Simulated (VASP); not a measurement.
# Mg3Si4H2O12 (Talc) with PBEsol: from relaxation to properties, part 4 of 7

Aim: relax Mg3Si4H2O12 (Talc), then compute properties on the relaxed cell. The start is a cell from a database of measured crystal structures.

VASP 6.6.1; PBEsol; plane waves and PAW (Mg, Si, H, O).

So far, gap on the k-mesh (eV): step 2 (full relaxation (PBEsol)) 5.22; step 3 (second relaxation) 5.23.

## Step 4: Density, ELF and potential (PBEsol)

The relaxed cell gets a fresh self-consistent run, on a basis set for its own volume, to fix the density and to check the remaining stress.

Input file INCAR:

```
SYSTEM = Mg3Si4H2O12
PREC = Accurate
ENCUT = 520
EDIFF = 1E-06
NELM = 100
ISMEAR = 0
SIGMA = 0.05
LREAL = Auto
ALGO = Fast
GGA = PS
NBANDS = 69
LORBIT = 11
LWAVE = .FALSE.
LCHARG = .TRUE.
NCORE = 2
ISIF = 2
LELF = .TRUE.
LVHAR = .TRUE.
```

Input file POSCAR:

```
Mg3Si4H2O12
1.0
    5.3062335910      0.0013240405     -0.0001091413
    2.6470423934      4.5986763247     -0.0015736300
    1.4318331714      0.0756363837      9.5094615427
Mg Si H O
3 4 2 12
Direct
    0.0000000000      0.0000000000      0.0000000000
    0.3327420992      0.3336679293      0.0000812906
    0.6672579008      0.6663320707      0.9999187094
    0.2588204334      0.9949050573      0.2864523463
    0.7411795666      0.0050949427      0.7135476537
    0.5917058925      0.3284551229      0.2865506526
    0.4082941075      0.6715448771      0.7134493474
    0.9434739278      0.6652340162      0.2123475983
    0.0565260722      0.3347659838      0.7876524017
    0.6360072144      0.3314487828      0.1148851598
    0.3639927856      0.6685512172      0.8851148402
    0.9712554959      0.6652151427      0.1100001432
    0.0287445041      0.3347848573      0.8899998568
    0.3041166327      0.9974337901      0.1148362639
    0.6958833673      0.0025662099      0.8851637361
    0.9101067275      0.1379290169      0.3444879478
    0.0898932725      0.8620709831      0.6555120522
    0.3873804087      0.1831632470      0.3453335116
    0.6126195913      0.8168367530      0.6546664884
    0.4327805601      0.6607877724      0.3450296409
    0.5672194399      0.3392122276      0.6549703591
```

Input file KPOINTS:

```
Automatic mesh
0
Gamma
4 4 2
0 0 0
```

PAW data sets: Mg, Si, H and O (PBE family, release 64).

On the command line:

```console
$ mpirun -np 8 vasp_std
```

Log:

```text
[banner, memory and clock lines left out]
running    8 mpi-ranks, on    1 nodes
 distrk:  each k-point on    8 cores,    1 groups
 distr:  one band on    2 cores,    4 groups

 POSCAR found type information on POSCAR MgSiH O
 POSCAR found :  4 types and      21 ions
 [... a notice as in an earlier step ...]

 LDA part: xc-table for (Slater+PW92), standard interpolation
|                                                                             |
|           W    W    AA    RRRRR   N    N  II  N    N   GGGG   !!!           |
|           W    W   A  A   R    R  NN   N  II  NN   N  G    G  !!!           |
|           W    W  A    A  R    R  N N  N  II  N N  N  G       !!!           |
|           W WW W  AAAAAA  RRRRR   N  N N  II  N  N N  G  GGG   !            |
|           WW  WW  A    A  R   R   N   NN  II  N   NN  G    G                |
|           W    W  A    A  R    R  N    N  II  N    N   GGGG   !!!           |
|                                                                             |
|     The number of bands has been changed from the values supplied in        |
|     The orbitals not found in the WAVECAR file will be initialized with     |
|     random numbers, which is usually adequate. For correlated               |
|     calculations, however, you should redo the groundstate calculation.     |
|     I found NBANDS = 69. Now, NBANDS = 72.                                  |
|                                                                             |

 POSCAR, INCAR and KPOINTS ok, starting setup
 FFT: planning ... GRIDC
 FFT: planning ... GRID_SOFT
 FFT: planning ... GRID
 WAVECAR not read
 entering main loop
       N       E                     dE             d eps       ncg     rms          rms(c)
DAV:   1     0.504441636957E+03    0.50444E+03   -0.49121E+04  2976   0.123E+03
DAV:   2    -0.132417320529E+03   -0.63686E+03   -0.61687E+03  3512   0.285E+02
DAV:   3    -0.169717981165E+03   -0.37301E+02   -0.37068E+02  3640   0.703E+01
DAV:   4    -0.170140394973E+03   -0.42241E+00   -0.42151E+00  3616   0.825E+00
DAV:   5    -0.170146387019E+03   -0.59920E-02   -0.59869E-02  3568   0.961E-01    0.310E+01
RMM:   6    -0.152701322853E+03    0.17445E+02   -0.52155E+01  2940   0.233E+01    0.124E+01
RMM:   7    -0.152731582691E+03   -0.30260E-01   -0.42608E+00  3520   0.631E+00    0.658E+00
RMM:   8    -0.152602796935E+03    0.12879E+00   -0.52879E-01  3620   0.333E+00    0.993E-01
RMM:   9    -0.152598167604E+03    0.46293E-02   -0.10077E-01  3753   0.112E+00    0.439E-01
RMM:  10    -0.152607680171E+03   -0.95126E-02   -0.51244E-02  3625   0.735E-01    0.416E-01
RMM:  11    -0.152604957384E+03    0.27228E-02   -0.98192E-03  3651   0.366E-01    0.358E-02
RMM:  12    -0.152605264344E+03   -0.30696E-03   -0.22164E-03  3706   0.177E-01    0.538E-02
RMM:  13    -0.152605268416E+03   -0.40722E-05   -0.31239E-04  3741   0.583E-02    0.154E-02
RMM:  14    -0.152605277021E+03   -0.86050E-05   -0.98187E-05  3807   0.298E-02    0.537E-03
RMM:  15    -0.152605278852E+03   -0.18314E-05   -0.15159E-05  3587   0.122E-02    0.498E-03
RMM:  16    -0.152605279405E+03   -0.55231E-06   -0.78302E-06  3475   0.864E-03
   1 F= -.15260528E+03 E0= -.15260528E+03  d E =-.953344E-15
```

Run time: 96 s. Hardware: 8 MPI ranks of Intel Xeon Platinum 8259CL at 2.50GHz (Skylake/Cascade Lake), shared host; peak memory 1.4 GiB; 13 min of CPU time.

From OUTCAR (step 4):

```text
  LATTYP: Found a triclinic cell.
 ALAT       =    15.3459117305
 B/A-ratio  =     0.3457750736
 C/A-ratio  =     1.2773710152
 COS(alpha) =     0.0104716076
 COS(beta)  =     0.6105908664
 COS(gamma) =     0.7848425125

The static configuration has the point symmetry S_2 .

 Found     20 irreducible k-points:

   k-points           NKPTS =     20   k-points in BZ     NKDIM =     20   number of bands    NBANDS=     72

   NELECT =      96.0000    total number of electrons

 E-fermi :   1.3369

 k-point     1 :       0.0000    0.0000    0.0000
  band No.  band energies     occupation
    ...
     44       0.6049      2.00000
     45       1.0418      2.00000
     46       1.0500      2.00000
     47       1.0538      2.00000
     48       1.0714      2.00000
     49       6.2967      0.00000
     50       7.7469      0.00000
     51       9.2137      0.00000
     52       9.3182      0.00000
     53       9.9268      0.00000
    ...

 k-point     2 :       0.2500    0.0000    0.0000
  band No.  band energies     occupation
    ...
     44       0.6341      2.00000
     45       0.6754      2.00000
     46       0.7093      2.00000
     47       0.7627      2.00000
     48       1.0131      2.00000
     49       7.1326      0.00000
     50       8.2783      0.00000
     51       9.5278      0.00000
     52       9.6267      0.00000
     53      10.1982      0.00000
    ...

  Total        0.0051597      0.0207980      0.0151762      0.0157685     -0.0083928      0.0013483
  in kB        0.0356305      0.1436204      0.1047996      0.1088892     -0.0579564      0.0093106
  external PRESSURE =       0.0946835 kB  Pullay stress =       0.0000000 kB

 POSITION                                       TOTAL-FORCE (eV/Angst)
 -----------------------------------------------------------------------------------
      0.00000      0.00000      0.00000         0.000000      0.000000     -0.000000
      2.64896      1.53488      0.00021        -0.000532      0.000408     -0.000802
      6.73615      3.14076      9.50757         0.000532     -0.000408      0.000802
      4.41707      4.59726      2.72241        -0.003697      0.002245     -0.005727
      4.96804      0.07838      6.78537         0.003697     -0.002245      0.005727
      4.41946      1.53292      2.72436         0.001214     -0.001566     -0.007105
      4.96565      3.14272      6.78342        -0.001214      0.001566      0.007105
      7.07124      3.07651      2.01816         0.004412      0.000131     -0.003411
      2.31387      1.59913      7.48962        -0.004412     -0.000131      0.003411
      4.41666      1.53376      1.09191        -0.001468     -0.000149     -0.000732
      4.96845      3.14188      8.41587         0.001468      0.000149      0.000732
      7.07206      3.06872      1.04489         0.000195      0.001579      0.004460
      2.31305      1.60692      8.46289        -0.000195     -0.001579     -0.004460
      4.41839      4.59596      1.09043        -0.000111      0.001092     -0.003877
      4.96672      0.07967      8.41735         0.000111     -0.001092      0.003877
      5.68759      0.66155      3.27558        -0.002211      0.000001     -0.003230
      3.69752      4.01409      6.23220         0.002211     -0.000001      0.003230
      3.03483      0.86894      3.28361        -0.001491     -0.000199     -0.000377
      6.35028      3.80670      6.22417         0.001491      0.000199      0.000377
      4.53959      3.06542      3.27996         0.000041     -0.001147     -0.000672
      4.84552      1.61022      6.22782        -0.000041      0.001147      0.000672
 -----------------------------------------------------------------------------------
    total drift:                                0.000000      0.000000     -0.000000

  FREE ENERGIE OF THE ION-ELECTRON SYSTEM (eV)
  ---------------------------------------------------
  free  energy   TOTEN  =      -152.6052794045 eV

  energy  without entropy=     -152.6052794045  energy(sigma->0) =     -152.60527940

 total charge
# of ion       s       p       d       tot
------------------------------------------
    1        0.143   0.175   0.077   0.395
    2        0.143   0.176   0.078   0.396
    3        0.143   0.176   0.078   0.396
    4        0.650   0.989   0.000   1.639
    5        0.650   0.989   0.000   1.639
    6        0.650   0.988   0.000   1.638
    7        0.650   0.988   0.000   1.638
    8        0.610   0.122   0.000   0.733
    9        0.610   0.122   0.000   0.733
   10        1.546   3.616   0.000   5.162
   11        1.546   3.616   0.000   5.162
   12        1.543   3.620   0.000   5.163
   13        1.543   3.620   0.000   5.163
   14        1.546   3.616   0.000   5.162
   15        1.546   3.616   0.000   5.162
   16        1.545   3.658   0.000   5.204
   17        1.545   3.658   0.000   5.204
   18        1.545   3.657   0.000   5.203
   19        1.545   3.657   0.000   5.203
   20        1.546   3.658   0.000   5.203
   21        1.546   3.658   0.000   5.203
--------------------------------------------------
tot         22.793  48.373   0.233  71.399

[... 4 parts as in an earlier step ...]

[... 7 further parts left out ...]
```

Numbers from this step:

```
SCF cycles                     : 16
bands                          : 72
Fermi energy                   : 1.337 eV
pressure                       : 0.009468 GPa
gap on the k-mesh              : 5.225 eV
least direct gap on the k-mesh : 5.225 eV
```

Valence electrons inside each PAW sphere by angular momentum. Sphere charges, by row:

```csv
atom,s (e),p (e),d (e),tot (e)
Mg1,0.143,0.175,0.077,0.395
Mg2,0.143,0.176,0.078,0.396
Mg3,0.143,0.176,0.078,0.396
Si4,0.65,0.989,0,1.639
Si5,0.65,0.989,0,1.639
Si6,0.65,0.988,0,1.638
Si7,0.65,0.988,0,1.638
H8,0.61,0.122,0,0.733
H9,0.61,0.122,0,0.733
O10,1.546,3.616,0,5.162
O11,1.546,3.616,0,5.162
O12,1.543,3.62,0,5.163
O13,1.543,3.62,0,5.163
O14,1.546,3.616,0,5.162
O15,1.546,3.616,0,5.162
O16,1.545,3.658,0,5.204
O17,1.545,3.658,0,5.204
O18,1.545,3.657,0,5.203
O19,1.545,3.657,0,5.203
O20,1.546,3.658,0,5.203
O21,1.546,3.658,0,5.203
```

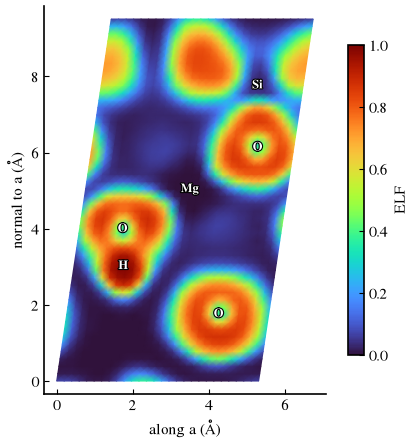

ELF in the ac plane at fractional y = 0.328, with atoms of Mg and Si and H and O within 0.2 Å of it. It is the smooth field of the valence electrons, not physical close to the nuclei. The map starts off the cell's origin, so that atoms lie inside it.

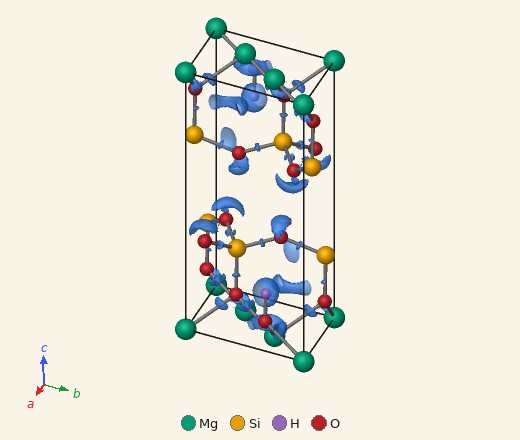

Surface of ELF = 0.85.

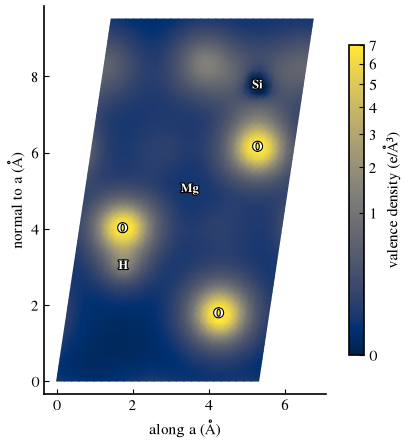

Valence density in the ac plane at fractional y = 0.328, with atoms of Mg and Si and H and O within 0.2 Å of it. It is the smooth field of the valence electrons, not physical close to the nuclei. The map starts off the cell's origin, so that atoms lie inside it. The colour scale is stretched toward low values.

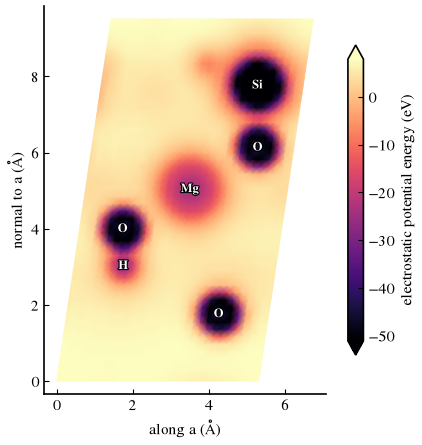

Electrostatic potential energy in the ac plane at fractional y = 0.328, with atoms of Mg and Si and H and O within 0.2 Å of it. With pseudopotentials it is smooth inside the atoms' cores, unlike the true potential. The map starts off the cell's origin, so that atoms lie inside it.

In this run the pressure is 0.01 GPa, small enough to go on.

## Step 5: Bands along the symmetry lines (PBEsol)

The mesh alone shows little of the dispersion and can miss band extrema, so KPOINTS_OPT adds a path through the symmetry points after the self-consistent cycle.

Input file INCAR:

```
SYSTEM = Mg3Si4H2O12
PREC = Accurate
ENCUT = 520
EDIFF = 1E-06
NELM = 100
ISMEAR = 0
SIGMA = 0.05
LREAL = Auto
ALGO = Fast
GGA = PS
NBANDS = 94
LORBIT = 11
LWAVE = .FALSE.
LCHARG = .FALSE.
KPAR = 4
NCORE = 2
```

POSCAR is that of step 4.

KPOINTS is that of step 4.

Input file KPOINTS_OPT:

```
Line mode
12
Line-mode
Reciprocal
  0.00000000   0.00000000  -0.50000000 X
  0.00000000   0.00000000   0.00000000 GAMMA

  0.00000000   0.00000000   0.00000000 GAMMA
  0.00000000  -0.50000000   0.00000000 Y

  0.00000000  -0.50000000  -0.50000000 L
  0.00000000   0.00000000   0.00000000 GAMMA

  0.00000000   0.00000000   0.00000000 GAMMA
 -0.50000000   0.00000000   0.00000000 Z

 -0.50000000   0.00000000  -0.50000000 N
  0.00000000   0.00000000   0.00000000 GAMMA

  0.00000000   0.00000000   0.00000000 GAMMA
 -0.50000000  -0.50000000   0.00000000 M

 -0.50000000  -0.50000000  -0.50000000 R
  0.00000000   0.00000000   0.00000000 GAMMA
```

On the command line:

```console
$ mpirun -np 8 vasp_std
```

Log:

```text
[... set-up lines as in an earlier step ...]
 entering main loop
       N       E                     dE             d eps       ncg     rms          rms(c)
DAV:   1     0.428625969151E+03    0.42863E+03   -0.47071E+04  3880   0.941E+02
DAV:   2    -0.140359197514E+03   -0.56899E+03   -0.54761E+03  4440   0.238E+02
DAV:   3    -0.169898855661E+03   -0.29540E+02   -0.29277E+02  4584   0.513E+01
DAV:   4    -0.170144207934E+03   -0.24535E+00   -0.24523E+00  4424   0.512E+00
DAV:   5    -0.170146482151E+03   -0.22742E-02   -0.22741E-02  4434   0.478E-01    0.310E+01
RMM:   6    -0.152872958082E+03    0.17274E+02   -0.36481E+01  3802   0.159E+01    0.120E+01
RMM:   7    -0.152744299534E+03    0.12866E+00   -0.20225E+00  4487   0.391E+00    0.672E+00
RMM:   8    -0.152624827721E+03    0.11947E+00   -0.40582E-01  4316   0.251E+00    0.101E+00
RMM:   9    -0.152599181617E+03    0.25646E-01   -0.71346E-02  4798   0.753E-01    0.399E-01
RMM:  10    -0.152607313573E+03   -0.81320E-02   -0.22636E-02  4386   0.420E-01    0.383E-01
RMM:  11    -0.152605083229E+03    0.22303E-02   -0.43265E-03  4498   0.213E-01    0.363E-02
RMM:  12    -0.152605277032E+03   -0.19380E-03   -0.91845E-04  4696   0.103E-01    0.453E-02
RMM:  13    -0.152605275194E+03    0.18379E-05   -0.86447E-05  4753   0.308E-02    0.111E-02
RMM:  14    -0.152605278782E+03   -0.35871E-05   -0.17672E-05  4916   0.142E-02    0.455E-03
RMM:  15    -0.152605279129E+03   -0.34757E-06   -0.28330E-06  4317   0.555E-03
   1 F= -.15260528E+03 E0= -.15260528E+03  d E =-.185502E-11
 Start KPOINTS_OPT (optional k-point list driver)
k-point batch [1-20\84]
       N       E                     dE             ncg
DAV:   1     0.109556591387E+04   -0.73007E+04     3840
DAV:   2    -0.958563612460E+04   -0.10681E+05     4564
DAV:   3    -0.101968639549E+05   -0.61123E+03     4536
DAV:   4    -0.102021719787E+05   -0.53080E+01     4528
DAV:   5    -0.102022241010E+05   -0.52122E-01     4456
DAV:   6    -0.102022249070E+05   -0.80607E-03     4528
DAV:   7    -0.102022249234E+05   -0.16405E-04     4416
DAV:   8    -0.102022249238E+05   -0.39744E-06     3514
[...]
k-point batch [81-84\84]
       N       E                     dE             ncg
DAV:   1     0.252346061465E+05   -0.52409E+03      768
DAV:   2     0.231060981664E+05   -0.21285E+04      890
DAV:   3     0.229864692472E+05   -0.11963E+03      920
DAV:   4     0.229854324096E+05   -0.10368E+01      896
DAV:   5     0.229854220754E+05   -0.10334E-01      872
DAV:   6     0.229854219117E+05   -0.16373E-03      912
DAV:   7     0.229854219082E+05   -0.34324E-05      856
DAV:   8     0.229854219082E+05   -0.85241E-07      728
```

Run time: 4.2 min. Hardware: 8 MPI ranks; peak memory 3.7 GiB; 33 min of CPU time.

OUTCAR, selected parts (step 5):

```text
   k-points           NKPTS =     20   k-points in BZ     NKDIM =     20   number of bands    NBANDS=     94

   NELECT =      96.0000    total number of electrons

 E-fermi :   1.2980

 k-point     1 :       0.0000    0.0000    0.0000
  band No.  band energies     occupation
    ...
     44       0.6043      2.00000
     45       1.0416      2.00000
     46       1.0494      2.00000
     47       1.0535      2.00000
     48       1.0708      2.00000
     49       6.2966      0.00000
     50       7.7468      0.00000
     51       9.2137      0.00000
     52       9.3183      0.00000
     53       9.9267      0.00000
    ...

  Total        0.0355173      0.0511138      0.0448705      0.0158908     -0.0082635      0.0013251
  in kB        0.2452648      0.3529663      0.3098537      0.1097342     -0.0570639      0.0091506
  external PRESSURE =       0.3026950 kB  Pullay stress =       0.0000000 kB

 POSITION                                       TOTAL-FORCE (eV/Angst)
 -----------------------------------------------------------------------------------
      0.00000      0.00000      0.00000        -0.000000      0.000000      0.000000
      2.64896      1.53488      0.00021        -0.000533      0.000407     -0.000799
      6.73615      3.14076      9.50757         0.000533     -0.000407      0.000799
      4.41707      4.59726      2.72241        -0.003685      0.002239     -0.005174
      4.96804      0.07838      6.78537         0.003685     -0.002239      0.005174
      4.41946      1.53292      2.72436         0.001194     -0.001566     -0.006545
      4.96565      3.14272      6.78342        -0.001194      0.001566      0.006545
      7.07124      3.07651      2.01816         0.004415      0.000130     -0.003731
      2.31387      1.59913      7.48962        -0.004415     -0.000130      0.003731
      4.41666      1.53376      1.09191        -0.001472     -0.000161     -0.000718
      4.96845      3.14188      8.41587         0.001472      0.000161      0.000718
      7.07206      3.06872      1.04489         0.000197      0.001598      0.004896
      2.31305      1.60692      8.46289        -0.000197     -0.001598     -0.004896
      4.41839      4.59596      1.09043        -0.000128      0.001108     -0.003866
      4.96672      0.07967      8.41735         0.000128     -0.001108      0.003866
      5.68759      0.66155      3.27558        -0.002194      0.000057     -0.003741
      3.69752      4.01409      6.23220         0.002194     -0.000057      0.003741
      3.03483      0.86894      3.28361        -0.001407     -0.000337     -0.000947
      6.35028      3.80670      6.22417         0.001407      0.000337      0.000947
      4.53959      3.06542      3.27996        -0.000037     -0.001142     -0.001143
      4.84552      1.61022      6.22782         0.000037      0.001142      0.001143
 -----------------------------------------------------------------------------------
    total drift:                                0.000000      0.000000     -0.000000

  FREE ENERGIE OF THE ION-ELECTRON SYSTEM (eV)
  ---------------------------------------------------
  free  energy   TOTEN  =      -152.6052791291 eV

  energy  without entropy=     -152.6052791291  energy(sigma->0) =     -152.60527913

[... 7 parts as in an earlier step ...]

[... 9 further parts left out ...]
```

Numbers from this step:

```
SCF cycles                        : 15
bands                             : 94
Fermi energy                      : 1.298 eV
pressure                          : 0.03027 GPa
least gap on mesh and path        : 5.226 eV
least direct gap on mesh and path : 5.226 eV
```

Electronic bands along the path, in eV, zero at the valence-band top; v1 is the highest filled band, c1 the lowest empty one:

```
    point     v4     v3     v2     v1    c1    c2    c3    c4
        X  -0.03  -0.02  -0.02   0.00  5.81  5.94  8.24  8.24
        Γ  -0.03  -0.02  -0.02   0.00  5.23  6.68  8.14  8.25
        Y  -0.60  -0.45  -0.30  -0.20  7.48  7.64  8.09  8.37
jump to L  -0.55  -0.44  -0.32  -0.15  7.59  7.69  7.90  8.23
        Γ  -0.03  -0.02  -0.02   0.00  5.23  6.68  8.14  8.25
        Z  -0.52  -0.48  -0.39  -0.14  7.47  7.71  7.95  8.40
jump to N  -0.55  -0.41  -0.37  -0.10  7.56  7.66  7.93  8.29
        Γ  -0.03  -0.02  -0.02   0.00  5.23  6.68  8.14  8.25
        M  -0.60  -0.45  -0.31  -0.17  7.47  7.73  7.96  8.52
jump to R  -0.58  -0.42  -0.33  -0.19  7.64  7.66  7.80  8.42
        Γ  -0.03  -0.02  -0.02   0.00  5.23  6.68  8.14  8.25
```

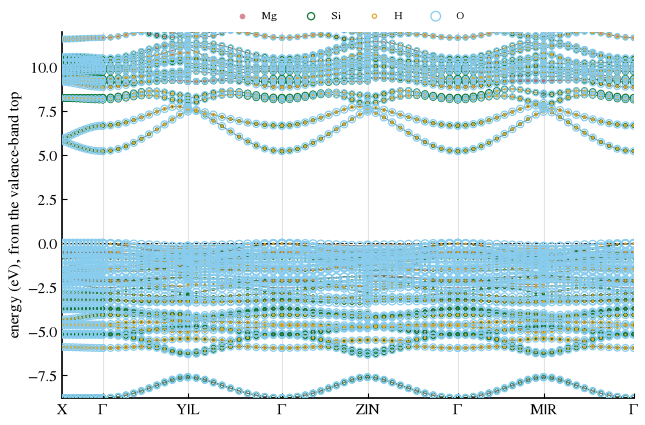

Electronic bands along the path; dots are coloured as in the legend, and their area grows with the weight.

The path finds the gap of the mesh within 0.02 eV, so the mesh comes close to both band edges.

(Part 4 of 7 ends here.)

[Lines on the potential files, build, host, timing and source positions are cut from VASP's logs without a mark.]

[Logs are printed without paths, hosts, clocks, repeated set-up lines and the standing remarks that a program may print on its own settings, such as how far it seeks lower states.]

[Hosts, paths, dates, database ids (printed as entryN), source tags and the programs' standing remarks are cut or masked in the printed files.]

[A measured line is paired with the nearest computed mode of its activity, which favours agreement.]

[In band tables of VASP the shares of atoms and orbitals are scaled to a sum of 1 inside the atoms' spheres.]
